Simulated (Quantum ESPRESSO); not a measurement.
# How the atoms sit in ZnSnSb₂

ZnSnSb₂ (space group I4̄2d, No. 122); a = 6.246 Å and c = 12.552 Å. The picture shows the structure after relaxing cell and atoms with PBEsol in Quantum ESPRESSO.

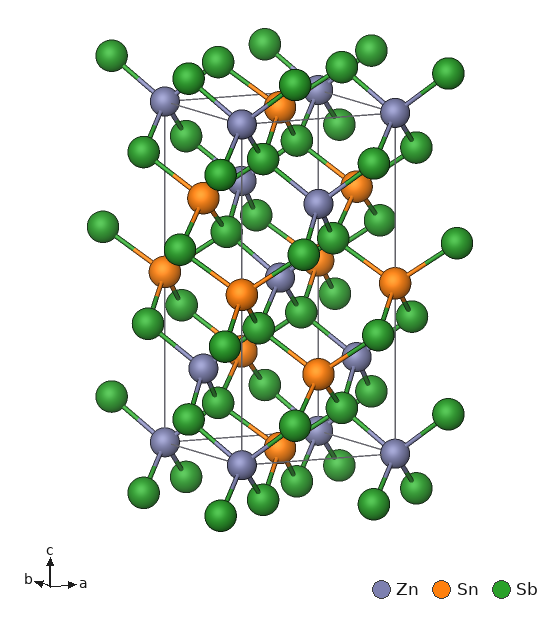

Thin lines mark the conventional cell. Atoms beyond the cell are drawn where they complete the neighbours of those inside.

## Read from the plot

1. By how many Sb atoms is Zn surrounded, and in which shape?
2. By how many Sb atoms is Sn surrounded, and in which shape?
3. And seen from Sb: to which atoms is it bound?

## Answers

1. Four Sb, at the corners of a tetrahedron, 2.61 Å away.
2. Four Sb, at the corners of a tetrahedron, 2.81 Å away.
3. To two Sn and two Zn.

Whether ZnSnSb₂ takes this structure at room conditions isn't tested here.

The run (Quantum ESPRESSO's pw.x, cell relaxation, PBEsol, ZnSnSb2, 8 atoms, k-mesh 6×6×6, cutoff 612.3 eV) took 25 min on 4 MPI ranks of Arm Neoverse V1, shared host.

[This study's Quantum ESPRESSO runs used version 7.5.]
